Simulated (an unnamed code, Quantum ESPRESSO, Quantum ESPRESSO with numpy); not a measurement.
# LiF: band edges in two programs, part 2 of 4

Aim: do two plane-wave programs agree on the gap, masses and deformation potentials of LiF?

Quantum ESPRESSO 7.5 and the unnamed code; DFT LDA, scalar-relativistic, plane waves, PseudoDojo stringent norm-conserving pseudopotentials (the session's first sound run).

So far, gap on the ground-state mesh (eV): step 2 (ground state, Quantum ESPRESSO) 7.87.

**3. Bands over the whole zone, Quantum ESPRESSO**

A mesh of 24×24×12 points at fixed density shows where the extrema lie and feeds the interpolation.

File nscf.in:

```
&CONTROL
  verbosity = 'high'
  calculation = 'nscf'
  prefix      = 'x'
  outdir      = './tmp'
  pseudo_dir  = './pseudo'
/
&SYSTEM
  nbnd = 20
  ibrav       = 0
  nat         = 4
  ntyp        = 2
  ecutwfc     = 96.0
  occupations = 'fixed'
/
&ELECTRONS
  diago_full_acc = .true.
  diago_thr_init = 1.0d-9
  conv_thr         = 1.0d-12
  mixing_beta      = 0.7
  electron_maxstep = 100
/
ATOMIC_SPECIES
 Li      6.9400  Li.upf
 F      18.9984  F.upf
CELL_PARAMETERS angstrom
     3.028926639    0.000000000    0.000000000
    -1.514463319    2.623127416    0.000000000
     0.000000000    0.000000000    4.648956486
ATOMIC_POSITIONS crystal
 Li     0.333333333   0.666666667   0.384222858
 Li     0.666666667   0.333333333   0.884222858
 F      0.333333333   0.666666667   0.990775142
 F      0.666666667   0.333333333   0.490775142
K_POINTS automatic
 24 24 12 0 0 0
```

The run is started by

```bash
$ OMP_NUM_THREADS=1 mpirun -n 4 pw.x -nk 4 -in nscf.in > nscf.out
```

The program printed:

```text
[banner, memory and clock lines left out]
Program PWSCF v.7.5

     Atomic positions and unit cell read from directory:
     ./tmp/x.save/

     Message from routine setup:
     using ibrav=0 with symmetry is DISCOURAGED, use correct ibrav instead

     G-vector sticks info

     bravais-lattice index     =            0
     lattice parameter (alat)  =       5.7238  a.u.
     unit-cell volume          =     249.2644 (a.u.)^3
     number of atoms/cell      =            4
     number of atomic types    =            2
     number of electrons       =        20.00
     number of Kohn-Sham states=           20
     kinetic-energy cutoff     =      96.0000  Ry
     charge density cutoff     =     384.0000  Ry
     Exchange-correlation= SLA  PW   NOGX NOGC
                           (   1   4   0   0   0   0   0)

     celldm(1)=   5.723842  celldm(2)=   0.000000  celldm(3)=   0.000000
     celldm(4)=   0.000000  celldm(5)=   0.000000  celldm(6)=   0.000000

     crystal axes: (cart. coord. in units of alat)
               a(1) = (   1.000000   0.000000   0.000000 )
               a(2) = (  -0.500000   0.866025   0.000000 )
               a(3) = (   0.000000   0.000000   1.534853 )

     reciprocal axes: (cart. coord. in units 2 pi/alat)
               b(1) = (  1.000000  0.577350 -0.000000 )
               b(2) = (  0.000000  1.154701  0.000000 )
               b(3) = (  0.000000 -0.000000  0.651528 )

     PseudoPot. # 1 for Li read from file:
     ./pseudo/Li.upf
     Pseudo is Norm-conserving, Zval =  3.0
     Using radial grid of 1944 points,  4 beta functions with:
                l(1) =   0
                l(2) =   0
                l(3) =   1
                l(4) =   1

     PseudoPot. # 2 for F  read from file:
     ./pseudo/F.upf
     Pseudo is Norm-conserving + core correction, Zval =  7.0
     Using radial grid of  824 points,  5 beta functions with:
                l(1) =   0
                l(2) =   0
                l(3) =   1
                l(4) =   1
                l(5) =   2

     atomic species   valence    mass     pseudopotential
     Li                3.00     6.94000     Li( 1.00)
     F                 7.00    18.99840     F ( 1.00)

     12 Sym. Ops. (no inversion) found ( 6 have fractional translation)

   Cartesian axes

     site n.     atom                  positions (alat units)
         1        Li     tau(   1) = (  -0.0000000   0.5773503   0.5897255  )
         2        Li     tau(   2) = (   0.5000000   0.2886751   1.3571519  )
         3        F      tau(   3) = (  -0.0000000   0.5773503   1.5206940  )
         4        F      tau(   4) = (   0.5000000   0.2886751   0.7532676  )

   Crystallographic axes

     site n.     atom                  positions (cryst. coord.)
         1        Li     tau(   1) = (  0.3333333  0.6666667  0.3842229  )
         2        Li     tau(   2) = (  0.6666667  0.3333333  0.8842229  )
         3        F      tau(   3) = (  0.3333333  0.6666667  0.9907751  )
         4        F      tau(   4) = (  0.6666667  0.3333333  0.4907751  )

     number of k points=   427
                       cart. coord. in units 2pi/alat
        k(    1) = (   0.0000000   0.0000000   0.0000000), wk =   0.0002894
        k(    2) = (   0.0000000   0.0000000   0.0542940), wk =   0.0005787
        k(    3) = (   0.0000000   0.0000000   0.1085880), wk =   0.0005787
        k(    4) = (   0.0000000   0.0000000   0.1628821), wk =   0.0005787
        k(    5) = (   0.0000000   0.0000000   0.2171761), wk =   0.0005787
        k(    6) = (   0.0000000   0.0000000   0.2714701), wk =   0.0005787
        [...]

                       cryst. coord.
        k(    1) = (   0.0000000   0.0000000   0.0000000), wk =   0.0002894
        k(    2) = (   0.0000000   0.0000000   0.0833333), wk =   0.0005787
        k(    3) = (   0.0000000   0.0000000   0.1666667), wk =   0.0005787
        k(    4) = (   0.0000000   0.0000000   0.2500000), wk =   0.0005787
        k(    5) = (   0.0000000   0.0000000   0.3333333), wk =   0.0005787
        k(    6) = (   0.0000000   0.0000000   0.4166667), wk =   0.0005787
        [...]

     Dense  grid:    31657 G-vectors     FFT dimensions: (  36,  36,  60)

     The potential is recalculated from file :
     ./tmp/x.save/charge-density

     Starting wfcs are   12 randomized atomic wfcs +    8 random wfcs

     Band Structure Calculation
     Davidson diagonalization with overlap

     Computing kpt #:     1  of   107 on this pool

     Computing kpt #:     2  of   107 on this pool

     Computing kpt #:     3  of   107 on this pool

     Computing kpt #:     4  of   107 on this pool

     Computing kpt #:     5  of   107 on this pool

     Computing kpt #:     6  of   107 on this pool

     Computing kpt #:     7  of   107 on this pool

     Computing kpt #:     8  of   107 on this pool

     Computing kpt #:     9  of   107 on this pool

     Computing kpt #:    10  of   107 on this pool

     Computing kpt #:    11  of   107 on this pool

     Computing kpt #:    12  of   107 on this pool

     Computing kpt #:    13  of   107 on this pool

     Computing kpt #:    14  of   107 on this pool

     Computing kpt #:    15  of   107 on this pool

     Computing kpt #:    16  of   107 on this pool

[...]
Computing kpt #:   100  of   107 on this pool

     Computing kpt #:   101  of   107 on this pool

     Computing kpt #:   102  of   107 on this pool

     Computing kpt #:   103  of   107 on this pool

     Computing kpt #:   104  of   107 on this pool

     Computing kpt #:   105  of   107 on this pool

     Computing kpt #:   106  of   107 on this pool

     Computing kpt #:   107  of   107 on this pool

     ethr =  1.00E-09,  avg # of iterations = 17.9

     End of band structure calculation

          k = 0.0000 0.0000 0.0000 (  3945 PWs)   bands (ev):

   -39.9153 -39.8464 -19.9193 -19.6177  -3.3184  -1.4238  -1.4238  -1.0323
    -1.0323  -0.7883   7.0847  11.4986  14.9674  17.6779  17.6779  18.8919
    18.8919  20.1729  23.1928  23.9269

          k = 0.0000 0.0000 0.0543 (  3951 PWs)   bands (ev):

   -39.9141 -39.8476 -19.9148 -19.6236  -3.2786  -1.4172  -1.4172  -1.0390
    -1.0390  -0.8364   7.1411  11.3560  15.0918  17.6777  17.6777  18.8456
    18.8456  19.9257  23.5179  24.0139

          k = 0.0000 0.0000 0.1086 (  3945 PWs)   bands (ev):

   -39.9107 -39.8510 -19.9014 -19.6405  -3.1615  -1.3978  -1.3978  -1.0587
    -1.0587  -0.9758   7.3073  10.9849  15.4096  17.6817  17.6817  18.7178
    18.7178  19.3868  24.2655  24.2655

          k = 0.0000 0.0000 0.1629 (  3951 PWs)   bands (ev):

   -39.9052 -39.8565 -19.8798 -19.6669  -2.9736  -1.3669  -1.3669  -1.1934
    -1.0900  -1.0900   7.5743  10.4873  15.8244  17.7014  17.7014  18.5359
    18.5359  18.7882  24.6560  24.6560

     [... levels at further points cut ...]
          k = 0.3333 0.5774-0.3258 (  3978 PWs)   bands (ev):

   -39.8418 -39.8418 -19.6874 -19.6874  -2.6323  -2.6323  -2.3172  -2.3172
    -1.2068  -1.2068  11.6851  11.6851  12.7432  12.7432  18.2339  18.2339
    20.7166  20.7166  21.7158  21.7158

     highest occupied, lowest unoccupied level (ev):    -0.7883    7.0847

     XML data file, pseudopotentials, collected wavefunctions
```

This step gave:

```yaml
gap_on_the_band_mesh: 7.873 eV
```

**4. Effective masses, Quantum ESPRESSO**

The curvature is taken from levels at small steps around each extremum, in 13 directions and at two step lengths.

bands.in, as its differences from nscf.in of step 3:

```diff
@@ -2,3 +2,3 @@
   verbosity = 'high'
-  calculation = 'nscf'
+  calculation = 'bands'
   prefix      = 'x'
@@ -34,3 +34,12 @@
  F      0.666666667   0.333333333   0.490775142
-K_POINTS automatic
- 24 24 12 0 0 0
+K_POINTS crystal
+ 106
+   0.000000000  0.000000000  0.000000000 1
+   0.003856549 -0.001928275  0.000000000 1
+   0.000000000  0.003339870  0.000000000 1
+   0.000000000  0.000000000  0.005919235 1
+   0.002726992  0.000998148  0.000000000 1
+   0.002726992 -0.003725140  0.000000000 1
+   0.002726992 -0.001363496  0.004185531 1
+   0.002726992 -0.001363496 -0.004185531 1
+      [... 98 more points cut here ...]
```

The run is started by

```bash
$ OMP_NUM_THREADS=1 mpirun -n 4 pw.x -nk 4 -in bands.in > bands.out
```

The program printed:

```text
[banner, memory and clock lines left out]
Program PWSCF v.7.5

     Atomic positions and unit cell read from directory:
     ./tmp/x.save/

     Message from routine setup:
     using ibrav=0 with symmetry is DISCOURAGED, use correct ibrav instead

     G-vector sticks info

     bravais-lattice index     =            0
     lattice parameter (alat)  =       5.7238  a.u.
     unit-cell volume          =     249.2644 (a.u.)^3
     number of atoms/cell      =            4
     number of atomic types    =            2
     number of electrons       =        20.00
     number of Kohn-Sham states=           20
     kinetic-energy cutoff     =      96.0000  Ry
     charge density cutoff     =     384.0000  Ry
     Exchange-correlation= SLA  PW   NOGX NOGC
                           (   1   4   0   0   0   0   0)

     celldm(1)=   5.723842  celldm(2)=   0.000000  celldm(3)=   0.000000
     celldm(4)=   0.000000  celldm(5)=   0.000000  celldm(6)=   0.000000

     crystal axes: (cart. coord. in units of alat)
               a(1) = (   1.000000   0.000000   0.000000 )
               a(2) = (  -0.500000   0.866025   0.000000 )
               a(3) = (   0.000000   0.000000   1.534853 )

     reciprocal axes: (cart. coord. in units 2 pi/alat)
               b(1) = (  1.000000  0.577350 -0.000000 )
               b(2) = (  0.000000  1.154701  0.000000 )
               b(3) = (  0.000000 -0.000000  0.651528 )

     PseudoPot. # 1 for Li read from file:
     ./pseudo/Li.upf
     Pseudo is Norm-conserving, Zval =  3.0
     Using radial grid of 1944 points,  4 beta functions with:
                l(1) =   0
                l(2) =   0
                l(3) =   1
                l(4) =   1

     PseudoPot. # 2 for F  read from file:
     ./pseudo/F.upf
     Pseudo is Norm-conserving + core correction, Zval =  7.0
     Using radial grid of  824 points,  5 beta functions with:
                l(1) =   0
                l(2) =   0
                l(3) =   1
                l(4) =   1
                l(5) =   2

     atomic species   valence    mass     pseudopotential
     Li                3.00     6.94000     Li( 1.00)
     F                 7.00    18.99840     F ( 1.00)

     12 Sym. Ops. (no inversion) found ( 6 have fractional translation)

   Cartesian axes

     site n.     atom                  positions (alat units)
         1        Li     tau(   1) = (  -0.0000000   0.5773503   0.5897255  )
         2        Li     tau(   2) = (   0.5000000   0.2886751   1.3571519  )
         3        F      tau(   3) = (  -0.0000000   0.5773503   1.5206940  )
         4        F      tau(   4) = (   0.5000000   0.2886751   0.7532676  )

   Crystallographic axes

     site n.     atom                  positions (cryst. coord.)
         1        Li     tau(   1) = (  0.3333333  0.6666667  0.3842229  )
         2        Li     tau(   2) = (  0.6666667  0.3333333  0.8842229  )
         3        F      tau(   3) = (  0.3333333  0.6666667  0.9907751  )
         4        F      tau(   4) = (  0.6666667  0.3333333  0.4907751  )

     number of k points=   106
                       cart. coord. in units 2pi/alat
        k(    1) = (   0.0000000   0.0000000   0.0000000), wk =   0.0188679
        k(    2) = (   0.0038565  -0.0000000   0.0000000), wk =   0.0188679
        k(    3) = (   0.0000000   0.0038565   0.0000000), wk =   0.0188679
        k(    4) = (   0.0000000   0.0000000   0.0038565), wk =   0.0188679
        k(    5) = (   0.0027270   0.0027270   0.0000000), wk =   0.0188679
        k(    6) = (   0.0027270  -0.0027270   0.0000000), wk =   0.0188679
        [...]

                       cryst. coord.
        k(    1) = (   0.0000000   0.0000000   0.0000000), wk =   0.0188679
        k(    2) = (   0.0038565  -0.0019283   0.0000000), wk =   0.0188679
        k(    3) = (   0.0000000   0.0033399   0.0000000), wk =   0.0188679
        k(    4) = (   0.0000000   0.0000000   0.0059192), wk =   0.0188679
        k(    5) = (   0.0027270   0.0009981   0.0000000), wk =   0.0188679
        k(    6) = (   0.0027270  -0.0037251   0.0000000), wk =   0.0188679
        [...]

     Dense  grid:    31657 G-vectors     FFT dimensions: (  36,  36,  60)

     The potential is recalculated from file :
     ./tmp/x.save/charge-density

     Starting wfcs are   12 randomized atomic wfcs +    8 random wfcs

     Band Structure Calculation
     Davidson diagonalization with overlap

     Computing kpt #:     1  of    27 on this pool

     Computing kpt #:     2  of    27 on this pool

     Computing kpt #:     3  of    27 on this pool

     Computing kpt #:     4  of    27 on this pool

     Computing kpt #:     5  of    27 on this pool

     Computing kpt #:     6  of    27 on this pool

     Computing kpt #:     7  of    27 on this pool

     Computing kpt #:     8  of    27 on this pool

     Computing kpt #:     9  of    27 on this pool

     Computing kpt #:    10  of    27 on this pool

     Computing kpt #:    11  of    27 on this pool

     Computing kpt #:    12  of    27 on this pool

     Computing kpt #:    13  of    27 on this pool

     Computing kpt #:    14  of    27 on this pool

     Computing kpt #:    15  of    27 on this pool

     Computing kpt #:    16  of    27 on this pool

[...]
Computing kpt #:    20  of    27 on this pool

     Computing kpt #:    21  of    27 on this pool

     Computing kpt #:    22  of    27 on this pool

     Computing kpt #:    23  of    27 on this pool

     Computing kpt #:    24  of    27 on this pool

     Computing kpt #:    25  of    27 on this pool

     Computing kpt #:    26  of    27 on this pool

     Computing kpt #:    27  of    27 on this pool

     ethr =  1.00E-09,  avg # of iterations = 31.3

     End of band structure calculation

          k = 0.0000 0.0000 0.0000 (  3945 PWs)   bands (ev):

   -39.9153 -39.8464 -19.9193 -19.6177  -3.3184  -1.4238  -1.4238  -1.0323
    -1.0323  -0.7883   7.0847  11.4986  14.9674  17.6779  17.6779  18.8919
    18.8919  20.1729  23.1928  23.9269

          k = 0.0039-0.0000 0.0000 (  3945 PWs)   bands (ev):

   -39.9153 -39.8464 -19.9193 -19.6177  -3.3184  -1.4239  -1.4239  -1.0325
    -1.0323  -0.7884   7.0850  11.4988  14.9672  17.6774  17.6780  18.8921
    18.8922  20.1729  23.1879  23.9258

          k = 0.0000 0.0039 0.0000 (  3945 PWs)   bands (ev):

   -39.9153 -39.8464 -19.9193 -19.6177  -3.3184  -1.4239  -1.4239  -1.0325
    -1.0323  -0.7884   7.0850  11.4988  14.9672  17.6774  17.6780  18.8921
    18.8922  20.1729  23.1879  23.9258

          k = 0.0000 0.0000 0.0039 (  3945 PWs)   bands (ev):

   -39.9153 -39.8464 -19.9193 -19.6178  -3.3182  -1.4238  -1.4238  -1.0323
    -1.0323  -0.7886   7.0850  11.4979  14.9680  17.6779  17.6779  18.8917
    18.8917  20.1716  23.1946  23.9274

     [... levels at further points cut ...]
          k = 0.0083-0.0083-0.0083 (  3957 PWs)   bands (ev):

   -39.9152 -39.8464 -19.9190 -19.6179  -3.3169  -1.4248  -1.4244  -1.0342
    -1.0326  -0.7898   7.0886  11.4965  14.9686  17.6732  17.6786  18.8928
    18.8932  20.1664  23.1573  23.9188

     XML data file, pseudopotentials, collected wavefunctions
```

This step gave:

```yaml
gap: 7.873 eV
least_direct_gap_at_the_extrema: 7.873 eV
```

Principal masses from central differences at 0.008 and 0.03 1/Å; none where several bands meet, where no mass tensor could be fitted or where the gap at the point is too small for a parabola; 0.04 and 0.08 1/Å away from Γ, extrapolated to zero step, since the plane-wave count jumps with k. Band extrema:

```csv
band,point,k1,k2,k3,valleys in the zone,degeneracy,E - E_VBM (eV),direct gap there (eV),m1 (m_e),m2 (m_e),m3 (m_e),DOS mass of one valley (m_e),conductivity mass (m_e),non-parabolicity (1/eV)
conduction,Γ,0,0,0,1,1,7.873,7.873,0.853,0.887,0.887,0.876,0.875,-
valence,Γ,0,0,0,1,1,0,7.873,0.999,6.31,6.31,3.41,2.28,-
```

Cartesian directions of the cell. Directional masses, by row:

```csv
band,point,branch from the edge,offset from the edge (eV),m along 100 (m_e),m along 010 (m_e),m along 001 (m_e),m along 110 (m_e),m along 101 (m_e),m along 011 (m_e),m along 111 (m_e)
conduction,Γ,1,0,0.887,0.887,0.852,0.887,0.87,0.87,0.875
valence,Γ,1,0,6.28,6.28,0.997,6.28,1.73,1.73,2.28
```

The refined gap is 7.873 eV, within a few meV of the value on the ground-state mesh.

**5. Transport from the interpolated bands, Quantum ESPRESSO**

Boltzmann transport with one relaxation time: doping only moves the chemical potential, and τ drops out of the Seebeck and Hall coefficients.

This step: DFT LDA, scalar-relativistic, plane waves, PseudoDojo stringent norm-conserving pseudopotentials (Quantum ESPRESSO with numpy post-processing).

Numbers from this step:

- hole density-of-states mass at 300 K: 3.79 m_e, all valleys
- electron density-of-states mass at 300 K: 0.89 m_e, all valleys; rough where light
- gap used: 7.873 eV

Mean of the diagonal. Seebeck coefficient against n-type doping:

```csv
n-type doping (cm^-3),300 K (μV/K),600 K (μV/K),900 K (μV/K)
1.0e17,-676,-765,-818
1.0e18,-477,-567,-620
3.0e18,-384,-472,-525
1.0e19,-282,-369,-422
3.0e19,-194,-277,-329
1.0e20,-111,-182,-230
3.0e20,-57.9,-108,-149
1.0e21,-28,-55.2,-80.3
```

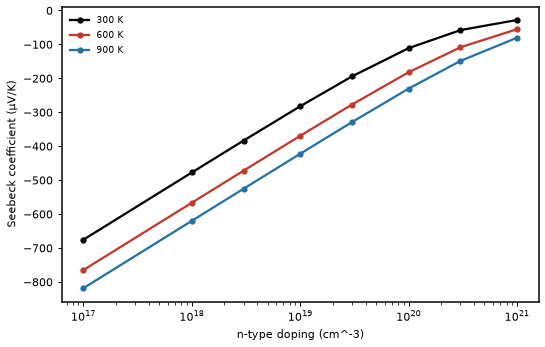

Seebeck coefficient against n-type doping.

Mean of the diagonal. Table of Seebeck coefficient by p-type doping:

```csv
p-type doping (cm^-3),300 K (μV/K),600 K (μV/K),900 K (μV/K)
1.0e17,864,981,1074
1.0e18,665,782,875
3.0e18,571,688,781
1.0e19,468,584,677
3.0e19,374,490,582
1.0e20,274,388,480
3.0e20,188,298,388
1.0e21,111,209,293
```

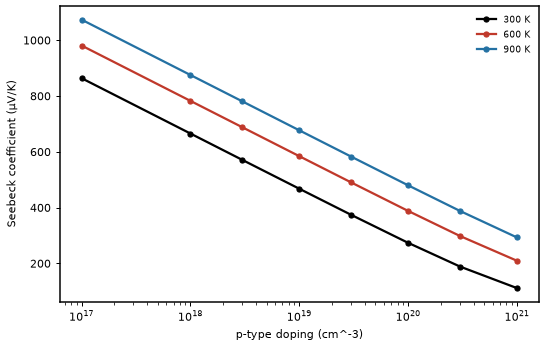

Seebeck coefficient, plotted against p-type doping.

Settings: bands on 24×24×12 points, 2650 star functions (5 a point), sums on 132×132×72; no shift of the gap.

(Part 2 of 4 ends here.)

[Launcher and loader lines and one remark on files are left out of these logs.]

[Logs are printed without paths, hosts, clocks, repeated set-up lines and the standing remarks that a program may print on its own settings, such as how far it seeks lower states.]

[Hosts, paths, dates, database ids (printed as entryN), source tags and the programs' standing remarks are cut or masked in the printed files.]
